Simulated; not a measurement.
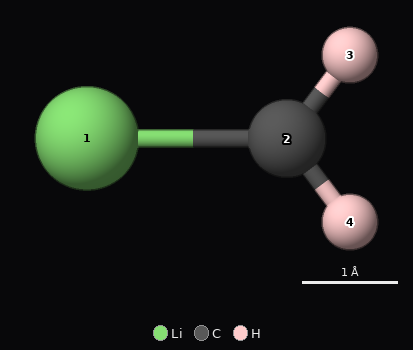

The structure (ball-and-stick view, seen at a tilt; atoms are numbered from 1 in the order of the input). Sticks mark near contacts. Bond lengths as drawn: C–H 1.10 Å and C–Li 2.11 Å.

CH$_{2}$Li (charge +1): single-point calculation

The run: single-point calculation of CH$_{2}$Li, charge +1, SMILES [Li][CH2+]. Method and program: RKS r2SCAN-D4/def2-TZVPP.

The geometry is a minimum found at another level. The geometry comes from this level: PBE0-D4/def2-TZVP.

**The input**
```yaml
crystal:
  periodic: [false, false, false]
  atoms:
    - {symbol: Li, position_ang: [1.527124, 0.102023, 1.147140]}
    - {symbol: C, position_ang: [-0.156384, -0.010478, -0.117422]}
    - {symbol: H, position_ang: [-0.840813, 0.808859, -0.383866]}
    - {symbol: H, position_ang: [-0.529928, -0.900404, -0.645852]}
basis:
  gaussian: {orbitals: def2-TZVPP}
total_charge: 1
hamiltonian: {xc: r2scan, dispersion: d4}
```

Machine: 2 threads of Arm Neoverse V2, 23 GiB of memory available, shared host.

Launch command:
```bash
dft run in.yaml --threads 2 --pin off --events-out ev --progress --plain --max-ram 4352MiB
```

**What the program printed**
```
Functional definition: r2SCAN
  name "r2SCAN"
  cite "Furness, Kaplan, Ning, Perdew & Sun, J. Phys. Chem. Lett. 11, 8208 (2020) doi:10.1021/acs.jpclett.0c02405"
  cite "Furness, Kaplan, Ning, Perdew & Sun, J. Phys. Chem. Lett. 11, 9248 (2020) doi:10.1021/acs.jpclett.0c03077"
  parent r2scan
  parameter k0 = 0.174
  parameter k1 = 0.065
  parameter a1 = 4.9479
  exchange = r2scan_x(k0 = k0, k1 = k1, a1 = a1)
  correlation = r2scan_c
443 factors; their error is unknown
mean field evaluation 1: about -1258.4165 eV, gradient 4.7e1 eV
mean field evaluation 2: about -1258.8359 eV, gradient 4.3e1 eV
mean field evaluation 4: about -1264.0076 eV, gradient 4.7e-1 eV
mean field evaluation 8: about -1263.9975 eV, gradient 2.8e-3 eV
mean field -1263.99747287 eV, -46.4510503598 hartree, gradient 7.1e-5 eV, S^2 0.000000; 0 other end points of the search recorded, 0 dependent functions left out
reference -1263.99748142 eV, -46.4510506739 hartree; 5, 5 occupied and 73, 73 virtual orbitals, 443 factors
Total energy: -1264.00134412 eV, -46.4511926254 hartree
```

**Key numbers**

```json
{"quantity": "outcome", "value": "converged"}
{"quantity": "total energy", "value": "−1264.0013 eV"}
{"quantity": "mean-field energy", "value": "−1263.9975 eV"}
{"quantity": "dispersion energy", "value": "−0.0039 eV"}
{"quantity": "SCF solution under orbital rotations", "value": "stable"}
{"quantity": "wall time", "value": "0.75 s (CPU time 1.2 s)"}
{"quantity": "peak memory", "value": "0.09 GiB"}
```
